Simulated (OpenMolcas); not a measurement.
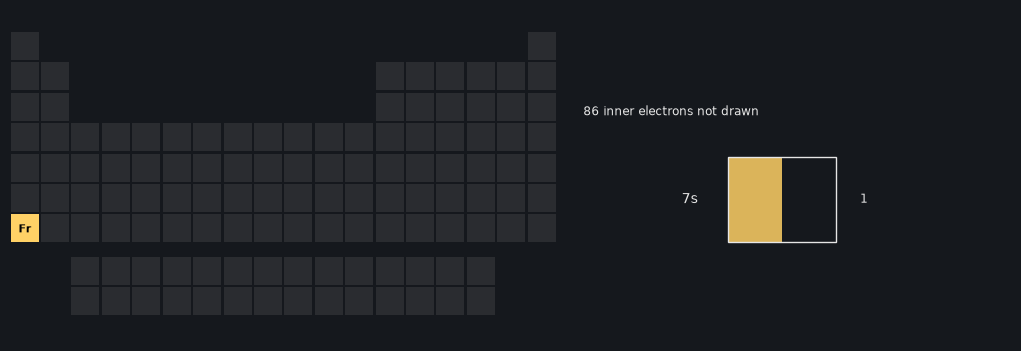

**Figure 1.** Left, the place of francium in the periodic table; right, the outer shells of the leading configuration of the lowest level: a box for each of the 2l + 1 orbitals, shaded by the share of the shell that is filled, with the electron count at the right.

**Fr: multiconfigurational calculation**

- system: Fr.
- method: state-averaged CASSCF, active space 1 electron in the shells 7s 7p, basis ANO-RCC-VDZP, DKH2 scalar Hamiltonian, spin-orbit coupling by RASSI with atomic mean-field integrals (OpenMolcas)

**Log (extracts)**
```
--- SEWARD ---
Basis set label: FR.ANO-RCC...8S7P4D2F1G.

      Electronic valence basis set:
      ------------------
      Associated Effective Charge  87.000000 au
      Associated Actual Charge     87.000000 au
      Nuclear Model: Point charge

      Shell  nPrim  nBasis  Cartesian Spherical Contaminant
         s      28       8        X
         p      25       7        X
         d      17       4                 X
         f      12       2                 X
         g       2       1                 X
                  Relativistic Douglas-Kroll-Hess integrals:
                    - DKH order of Hamiltonian: 2
                    - DKH order of Properties : 0
                  Atomic mean-field integrals
--- RASSCF ---
Wave function specifications:
      -----------------------------

      Number of closed shell electrons          86
      Number of electrons in active shells       1
      Max number of holes in RAS1 space          0
      Max nr of electrons in RAS3 space          0
      Number of inactive orbitals               43
      Number of active orbitals                  4
      Number of secondary orbitals              25
      Spin quantum number                      0.5
      State symmetry                             1
Orbital specifications:
      -----------------------

      Symmetry species                           1   2
                                                ag  au
      Frozen orbitals                            0   0
      Inactive orbitals                         21  22
      Active orbitals                            1   3
      RAS1 orbitals                              0   0
      RAS2 orbitals                              1   3
      RAS3 orbitals                              0   0
      Secondary orbitals                        15  10
      Deleted orbitals                           0   0
      Number of basis functions                 37  35
      Number of CSFs                             1
      Number of root(s) required                 1
      Iter CI   SX   CI       RASSCF       Energy    max ROT     max BLB   max BLB  Level Ln srch  Step   QN
          iter iter root      energy       change     param      element    value   shift minimum  type update
 Nr of preliminary CI iterations:   1
 ###############################################################################
 ###############################################################################
 ###                                                                         ###
 ###                                                                         ###
 ###    WARNING: Problems in orbital optimization.                           ###
 ###                                                                         ###
 ###                                                                         ###
 ###############################################################################
 ###############################################################################
  Warning: In symmetry  2, orbital p=  23 has diagonal density matrix element D(p,p) close to zero. D(p,p)=  0.000000E+00
  Warning: In symmetry  2, orbital p=  24 has diagonal density matrix element D(p,p) close to zero. D(p,p)=  0.000000E+00
        ...
  Warning: In symmetry  2, orbital p=  23 has diagonal density matrix element D(p,p) close to zero. D(p,p)=  0.000000E+00
  Warning: In symmetry  2, orbital p=  24 has diagonal density matrix element D(p,p) close to zero. D(p,p)=  0.000000E+00
  Warning: In symmetry  2, orbital p=  25 has diagonal density matrix element D(p,p) close to zero. D(p,p)=  0.000000E+00
        4   1    2    1  -233.15591611    0.00E+00  -1.95E-07   22  23 1  2.59E-07   0.50   0.00    SX    NO
      Convergence after  4 iterations
        5   1    2    1  -233.15591611   -7.28E-12  -1.95E-07   22  23 1  1.23E-07   0.50   0.00    SX    NO
      Natural orbitals and occupation numbers for root  1
      sym 1:   1.000000
      sym 2:   0.000000   0.000000   0.000000
::    RASSCF root number  1 Total energy: -24233.15591611
--- RASSCF ---
Wave function specifications:
      -----------------------------

      Number of closed shell electrons          86
      Number of electrons in active shells       1
      Max number of holes in RAS1 space          0
      Max nr of electrons in RAS3 space          0
      Number of inactive orbitals               43
      Number of active orbitals                  4
      Number of secondary orbitals              25
      Spin quantum number                      0.5
      State symmetry                             2
Orbital specifications:
      -----------------------

      Symmetry species                           1   2
                                                ag  au
      Frozen orbitals                            0   0
      Inactive orbitals                         21  22
      Active orbitals                            1   3
      RAS1 orbitals                              0   0
      RAS2 orbitals                              1   3
      RAS3 orbitals                              0   0
      Secondary orbitals                        15  10
      Deleted orbitals                           0   0
      Number of basis functions                 37  35
      Number of CSFs                             3
      Number of root(s) required                 3
      Iter CI   SX   CI       RASSCF       Energy    max ROT     max BLB   max BLB  Level Ln srch  Step   QN
          iter iter root      energy       change     param      element    value   shift minimum  type update
 Nr of preliminary CI iterations:   1
 ###############################################################################
 ###############################################################################
 ###                                                                         ###
 ###                                                                         ###
 ###    WARNING: Problems in orbital optimization.                           ###
 ###                                                                         ###
 ###                                                                         ###
 ###############################################################################
 ###############################################################################
  Warning: In symmetry  1, orbital p=  22 has diagonal density matrix element D(p,p) close to zero. D(p,p)=  0.000000E+00
      Total energies have been shifted. Add               -24000.00 au
        ...
 ###############################################################################
 ###############################################################################
  Warning: In symmetry  1, orbital p=  22 has diagonal density matrix element D(p,p) close to zero. D(p,p)=  0.000000E+00
        4   1    2    0  -233.10693990   -2.91E-11   1.36E-07   21  23 1  1.44E-07   0.50   0.00    SX    NO
      Convergence after  4 iterations
        5   1    2    0  -233.10693990    4.00E-11   1.36E-07   21  23 1  5.69E-08   0.50   0.00    SX    NO
      Natural orbitals and occupation numbers for root  1
      sym 1:   0.000000
      sym 2:   0.000000   1.000000  -0.000000
      Natural orbitals and occupation numbers for root  2
      sym 1:   0.000000
      sym 2:   0.000000   0.000000   1.000000
      Natural orbitals and occupation numbers for root  3
      sym 1:   0.000000
      sym 2:   1.000000   0.000000   0.000000
::    RASSCF root number  1 Total energy: -24233.10693990
::    RASSCF root number  2 Total energy: -24233.10693990
::    RASSCF root number  3 Total energy: -24233.10693990
--- RASSI ---
SPIN-FREE ENERGIES:
  (Shifted by EMIN (a.u.) =     -24233.1559161071)

 SF State       Relative EMIN(au)   Rel lowest level(eV)    D:o, cm**(-1)      L_eff

     1             0.0000000000        0.0000000000              0.0000         0.0
     2             0.0489762081        1.3327105150          10749.0352         1.0
     3             0.0489762081        1.3327105150          10749.0352         1.0
     4             0.0489762081        1.3327105150          10749.0352         1.0
     Dipole printing threshold changed to   1.00000000E+00

++ Dipole transition strengths (spin-free states):
   -----------------------------------------------
     for osc. strength at least  1.00000000E+00

  ( Max oscillator strength is only   0.41590866906330193      )
--
Eigenvalues of complex Hamiltonian:
   -----------------------------------
  (Shifted by EMIN (a.u.) =     -24233.1559161071)

 SO State       Relative EMIN(au)   Rel lowest level(eV)    D:o, cm**(-1)     J-value

     1             0.0000000000        0.0000000000              0.0000         0.4
     2             0.0000000000        0.0000000000              0.0000         0.4
     3             0.0463415942        1.2610190185          10170.8043         0.4
     4             0.0463415942        1.2610190185          10170.8043         0.4
     5             0.0502935150        1.3685562634          11038.1507         1.0
     6             0.0502935150        1.3685562634          11038.1507         1.0
     7             0.0502935150        1.3685562632          11038.1507         1.3
     8             0.0502935150        1.3685562632          11038.1507         1.3
Weights of the five most important spin-orbit-free states for each spin-orbit state.

 SO State  Total energy (au)           Spin-free states, spin, and weights
 -------------------------------------------------------------------------------------------------------
    1         0.000000       1 0.5  1.0000    4 0.5  0.0000    3 0.5  0.0000    2 0.5  0.0000
    2         0.000000       1 0.5  1.0000    4 0.5  0.0000    3 0.5  0.0000    2 0.5  0.0000
    3         0.046342       4 0.5  0.3333    2 0.5  0.3333    3 0.5  0.3333    1 0.5  0.0000
    4         0.046342       4 0.5  0.3333    3 0.5  0.3333    2 0.5  0.3333    1 0.5  0.0000
    5         0.050294       4 0.5  0.6667    3 0.5  0.1667    2 0.5  0.1667    1 0.5  0.0000
    6         0.050294       4 0.5  0.6667    3 0.5  0.1667    2 0.5  0.1667    1 0.5  0.0000
    7         0.050294       3 0.5  0.5000    2 0.5  0.5000    4 0.5  0.0000    1 0.5  0.0000
    8         0.050294       3 0.5  0.5000    2 0.5  0.5000    4 0.5  0.0000    1 0.5  0.0000
 -------------------------------------------------------------------------------------------------------
```

**Spin-orbit levels, grouped by J and assigned**

```csv
Configuration,Level,E (cm⁻¹),LS purity (%),Landé g
7s,²S₁/₂,0,100,2.002
7p,²P°₁/₂,"10,170",100,0.666
7p,²P°₃/₂,"11,040",100,1.334
```

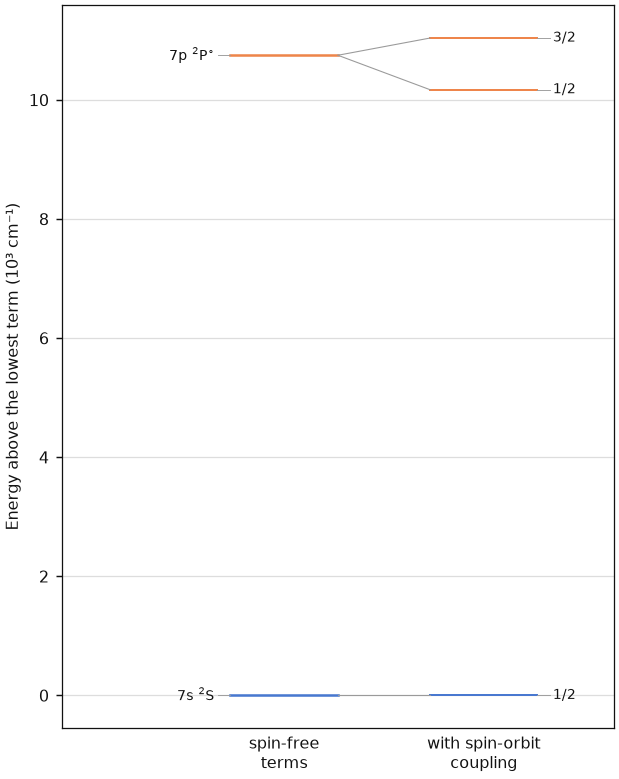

**Figure 2.** Terms of neutral francium without and with spin-orbit coupling; numbers at the right are J. 7s ²S (at 0) gives the one level J = 1/2; 7p ²P° (at 10,700 cm⁻¹) splits over 867 cm⁻¹ into J = 1/2, 3/2 from the bottom up (normal). The ground level lies 0 below the lowest term.

**Input file**
```
&GATEWAY
Coord
1

Fr 0.0 0.0 0.0
Basis=ANO-RCC-VDZP
Group=XYZ
NoMove
AngMom=0.0 0.0 0.0
AMFI
&SEWARD
&RASSCF
FileOrb=start.orb
Symmetry=1
Spin=2
nActEl=1 0 0
Inactive=21 22
Ras2=1 3
CIRoot=1 1 1
SDav=1
CIMx=300
Iter=120 100
PrWF=0.3
OrbListing=Nothing
MaxOrb=0
Atom
>>> COPY $Project.JobIph JOB001
&RASSCF
FileOrb=start.orb
Symmetry=2
Spin=2
nActEl=1 0 0
Inactive=21 22
Ras2=1 3
CIRoot=3 3 1
SDav=3
CIMx=300
Iter=120 100
PrWF=0.3
OrbListing=Nothing
MaxOrb=0
Atom
>>> COPY $Project.JobIph JOB002
&RASSI
NrOfJobIphs=2 1 3
1
1 2 3
IphNames
JOB001
JOB002
EJob
SpinOrbit
DIPRint=1.0
SOCoupling=1000.0
Subsets=2
MEES
Property=10
'ANGMOM' 1 'ANGMOM' 2 'ANGMOM' 3 'MLTPL  1' 1 'MLTPL  1' 2 'MLTPL  1' 3
'AMFI' 1 'AMFI' 2 'AMFI' 3 'MLTPL  2' 6
SOProperty=3
'ANGMOM' 1 'ANGMOM' 2 'ANGMOM' 3
```

The file start.orb holds starting orbitals from an earlier step. A driver script formed the levels outside the program, from RASSI's spin-orbit matrix and the active-space energies, averaged over the components of each term or state.

Launched with:
```bash
OMP_NUM_THREADS=1 MOLCAS_MEM=2252 MOLCAS_PROJECT=a pymolcas a.inp > a.log  # once for each step of the input, in one work folder
```

**Key numbers**

```tsv
quantity	value
outcome	converged
lowest level	7s ²S₁/₂
first excited level	7p ²P°₁/₂, 10,171 cm⁻¹ (measured: 12,237)
energy of the lowest spin-free term	−24233.15592 hartree
energy of the lowest spin-orbit level	−24233.15592 hartree
largest spread among components of a term	0.0 cm⁻¹
hardware	1 thread of Arm Neoverse V2, 112 GiB of memory available, shared host
wall time	6 s
```

**Notes**

Against measured levels the run misses widely: 7p1 2P* J = 3/2 comes out at 11,038 cm⁻¹ where 13,924 cm⁻¹ is measured.
